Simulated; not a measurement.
# As on the Al site in AlN: how the atoms around it move

As on the Al site in AlN, a crystal with space group P6₃mc: charge state −1, in a supercell of 72 atoms whose total spin moment was set to 1 μB. The atoms were relaxed with r²SCAN.

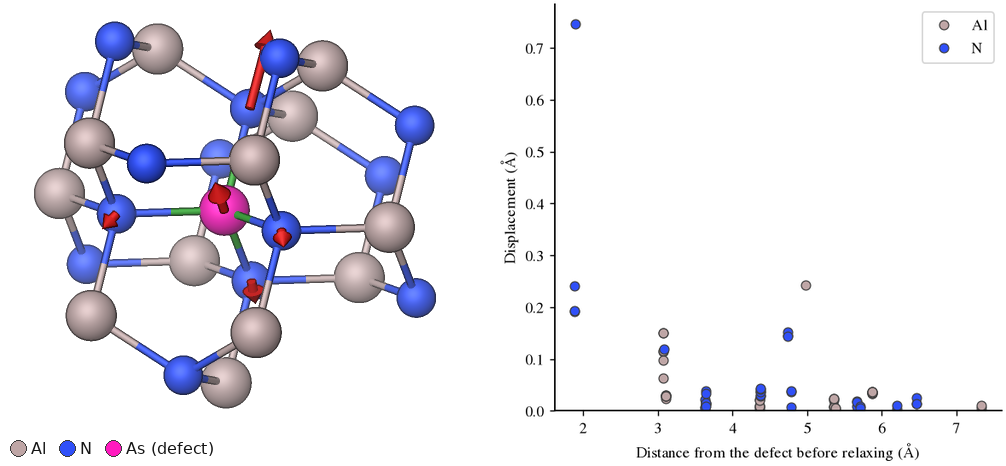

Left: the surroundings of the defect before relaxing, with arrows 2 times as long as the displacements. Right: how far each other atom moves.

The nearest neighbours of the As atom are four N. Their distance from it grows from 1.89 to 2.23 Å on average. They don't all do so alike: afterwards they lie between 1.95 and 2.55 Å away. As itself leaves the site's centre by 0.37 Å. The largest displacement of another atom is 0.75 Å; beyond 4.7 Å, half the shortest distance between a defect and its periodic image, no atom moves by more than 0.25 Å.

The run (relaxation of atoms, r2SCAN, spin-polarised, Al35AsN36, 72 atoms, charge -1, k-mesh 1×1×1, cutoff 500 eV) took 7.7 min on 4 threads of Arm Neoverse V1, shared host.
